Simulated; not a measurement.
# Rb3Sb2Au3: a trial structure relaxed

Where does Rb3Sb2Au3 go from the start given, structure reported for this formula (R-3m, No. 166)?

Program: an electronic-structure code. Level of theory: DFT PBE, scalar-relativistic, plane waves, PAW. These are calculated values, not measurements.

**1. The starting structure**

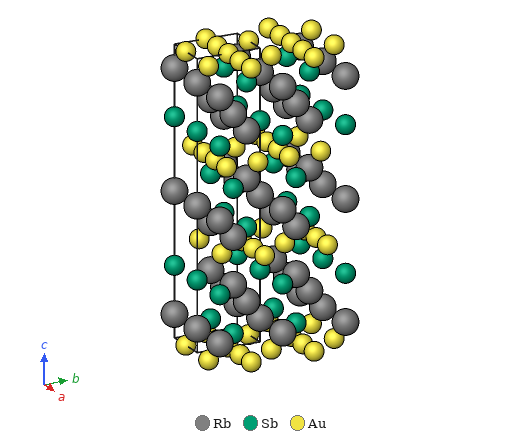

Start, viewed slightly off an axis; rubidium grey, antimony teal, gold yellow. 2×2×1 cells are drawn. Atoms on the faces are drawn again on the opposite ones. The cell drawn here is the conventional one.

As a file:

```cif
data_structure
_symmetry_space_group_name_H-M 'P 1'
_symmetry_Int_Tables_number 1
_cell_length_a 8.1308
_cell_length_b 8.1308
_cell_length_c 8.1308
_cell_angle_alpha 46.683
_cell_angle_beta 46.683
_cell_angle_gamma 46.683
_cell_volume 259.92
loop_
_atom_site_label
_atom_site_type_symbol
_atom_site_fract_x
_atom_site_fract_y
_atom_site_fract_z
_atom_site_occupancy
Rb1 Rb 0.50000 0.50000 0.50000 1
Rb2 Rb 0.08130 0.08130 0.08130 1
Rb3 Rb 0.91870 0.91870 0.91870 1
Sb1 Sb 0.24710 0.24710 0.24710 1
Sb2 Sb 0.75290 0.75290 0.75290 1
Au1 Au 0.50000 0.50000 0.00000 1
Au2 Au 0.00000 0.50000 0.50000 1
Au3 Au 0.50000 0.00000 0.50000 1
```

**2. Quick check of gap, pressure and forces**

File input.yaml:

```yaml
crystal:
  lattice:
    - [3.221499637, 1.8599336826, 7.23]
    - [-3.221499637, 1.8599336826, 7.23]
    - [0.0, -3.7198673652, 7.23]
  atoms:
    - { symbol: Rb, position: [0.5, 0.5, 0.5] }
    - { symbol: Rb, position: [0.0813, 0.0813, 0.0813] }
    - { symbol: Rb, position: [0.9187, 0.9187, 0.9187] }
    - { symbol: Sb, position: [0.2471, 0.2471, 0.2471] }
    - { symbol: Sb, position: [0.7529, 0.7529, 0.7529] }
    - { symbol: Au, position: [0.5, 0.5, 0.0] }
    - { symbol: Au, position: [0.0, 0.5, 0.5] }
    - { symbol: Au, position: [0.5, 0.0, 0.5] }
basis:
  ecutwfc: 420
kpoints:
  mp_grid: { grid: [3, 3, 3] }
hamiltonian:
  xc: pbe
scf:
  occupations: { method: gaussian, width: 0.1 }
  lower_state_search: "off"
output:
  forces: true
  stress: true
  eigenvalues: true
```

Run with:

```sh
$ dft run input.yaml --threads 1 --pin off --max-ram 2560MiB --backend cpu --events-out ev --progress --plain --runs-dir out
```

What it wrote:

```text
[... 37 lines left out ...]
SCF 1 converged in 8 iterations: F = -62222.571850 eV  dr2 = 6.35e-8
SCF converged after 8 iterations
Free energy (F): -62222.571850 eV
Harris-Foulkes:  -62222.571850 eV  (|F-HF|=4.70e-8)
Internal energy: -62222.571850 eV  (E = F + TS)
E sigma→0 (E₀):  -62222.571850 eV
Fermi energy:    8.692608 eV
--- Per-component energies (eV) ---
  E_band       = -1796.722098
  E_kinetic    = 2814.962429
  E_local      = -16730.279600  (includes V_loc(G=0)·N_el)
  E_nonlocal   = 1466.621586
  E_hartree    = 7138.914027
  E_xc         = -1355.735218
  E_vxc        = -1432.800624  (∫ρ·V_xc dr)
  E_paw        = -46128.815274  (= ΣΔE_a)
  E_vpaw       = -2193.051262  (= ΣTr[D̂ρ^β])
  E_aug_tail   = 0.004267  (compensation charges beyond the density's cutoff)
  E_ewald      = -9428.244067
  E_smearing   = -0.000000  (= −TS)
  E_closure    = 0.000000  (closes the sum)
  Σ components = -62222.571850   (vs F -62222.571850, Δ=0.00e0)
--- Forces (eV/Å), atoms counted from 1 ---
  atom   1  Rb    -0.00000000     0.00000000    -0.00000000
  atom   2  Rb     0.00000000    -0.00000000     0.05655990
  atom   3  Rb    -0.00000000     0.00000000    -0.05655990
  atom   4  Sb    -0.00000000     0.00000000    -0.72969759
  atom   5  Sb     0.00000000    -0.00000000     0.72969759
  atom   6  Au     0.00000000     0.00000000    -0.00000000
  atom   7  Au     0.00000000    -0.00000000     0.00000000
  atom   8  Au    -0.00000000     0.00000000    -0.00000000
  max |Σ_I F_I| component: 1.11e-16 eV/Å
--- Stress (GPa, compression-positive) ---
        2.528486       0.000000       0.000000
        0.000000       2.528486      -0.000000
        0.000000      -0.000000       2.795840
  P = ⅓ Tr σ = 2.6176 GPa (26.176 kbar)
--- Band table (eV; the first three rows and the last of 6) ---
  k-point 0: bands = ["-96.5788", "-96.5778", "-96.5778", "-48.2032", "-48.1844", "-48.1844", "-47.9756", "-47.9756", "-47.9613", "-47.9413", "-47.9209", "-47.9209", "-19.7142", "-19.7142", "-19.7033", "-19.7033", "-19.6958", "-19.6939", "-19.6777", "-19.6777", "-19.6768", "-19.6768", "-19.4291", "-18.9879", "-18.9323", "-3.5802", "-3.5802", "-3.4967", "-3.4869", "-3.1130", "-3.1130", "-3.0763", "-3.0763", "-2.9101", "-1.6517", "-0.1637", "3.1257", "3.2647", "3.2647", "3.9404", "4.1835", "4.1835", "4.5107", "4.7690", "4.7690", "5.1271", "5.1271", "5.1841", "5.4216", "5.4216", "5.5953", "6.1370", "7.0430", "7.1090", "7.1090", "7.6466", "7.6466", "9.5671", "10.1756", "10.1756", "10.2762", "10.3400", "10.3400", "12.7709", "13.2438", "13.2438"]
  k-point 1: bands = ["-96.5786", "-96.5780", "-96.5778", "-48.1991", "-48.1882", "-48.1843", "-47.9753", "-47.9723", "-47.9643", "-47.9372", "-47.9257", "-47.9213", "-19.7139", "-19.7119", "-19.7059", "-19.7036", "-19.6951", "-19.6938", "-19.6779", "-19.6774", "-19.6772", "-19.6770", "-19.4284", "-18.9874", "-18.9328", "-3.6365", "-3.5910", "-3.5023", "-3.4276", "-3.2129", "-3.1414", "-3.0614", "-3.0465", "-2.9184", "-1.2745", "-0.4929", "3.4174", "3.5360", "3.6551", "4.2121", "4.3062", "4.3270", "4.6392", "4.6560", "4.7317", "4.8319", "4.9340", "5.1313", "5.1416", "5.3204", "5.3515", "5.5369", "5.7988", "6.9501", "7.2970", "7.5109", "7.5151", "10.0224", "10.8825", "11.0178", "11.2647", "11.4723", "11.5962", "11.9523", "12.8195", "12.8659"]
  k-point 2: bands = ["-96.5786", "-96.5780", "-96.5778", "-48.1991", "-48.1882", "-48.1843", "-47.9753", "-47.9723", "-47.9643", "-47.9372", "-47.9257", "-47.9213", "-19.7141", "-19.7118", "-19.7061", "-19.7034", "-19.6951", "-19.6938", "-19.6777", "-19.6774", "-19.6773", "-19.6769", "-19.4284", "-18.9868", "-18.9334", "-3.6123", "-3.5968", "-3.5100", "-3.4641", "-3.1835", "-3.1198", "-3.0748", "-3.0627", "-2.9186", "-1.2600", "-0.4944", "3.3692", "3.5388", "3.6731", "4.1731", "4.3243", "4.3563", "4.5980", "4.6870", "4.7164", "4.8294", "4.9410", "5.1145", "5.1475", "5.2554", "5.3525", "5.5395", "5.6546", "7.2788", "7.4553", "7.7038", "7.7792", "9.5154", "10.0427", "10.5466", "11.1196", "11.4140", "11.5244", "12.6147", "12.7875", "13.1492"]
  k-point 5: bands = ["-96.5786", "-96.5780", "-96.5778", "-48.1991", "-48.1882", "-48.1843", "-47.9753", "-47.9723", "-47.9643", "-47.9372", "-47.9257", "-47.9213", "-19.7139", "-19.7120", "-19.7060", "-19.7036", "-19.6955", "-19.6934", "-19.6779", "-19.6774", "-19.6771", "-19.6769", "-19.4284", "-18.9863", "-18.9339", "-3.6188", "-3.5932", "-3.5128", "-3.4549", "-3.1716", "-3.1445", "-3.0878", "-3.0413", "-2.9235", "-1.2393", "-0.5115", "3.4118", "3.5449", "3.6003", "4.2179", "4.3238", "4.3726", "4.6320", "4.6535", "4.7509", "4.8339", "4.9399", "5.0919", "5.1474", "5.2512", "5.3528", "5.5381", "5.6625", "7.2441", "7.2688", "7.5685", "7.9622", "9.6785", "10.0371", "10.6292", "11.1708", "11.5840", "11.5977", "12.3472", "12.4353", "12.8270"]
```

It took 6 s on 1 thread of Arm Neoverse V2, shared host; peak memory 0.58 GiB.

The probe gives pressure 2.6 GPa, largest force 0.73 eV/Å, gap on this mesh 1.26 eV. Stress or forces are large, so a loose relaxation on a coarse mesh comes first.

(Part 1 of 4 ends here.)
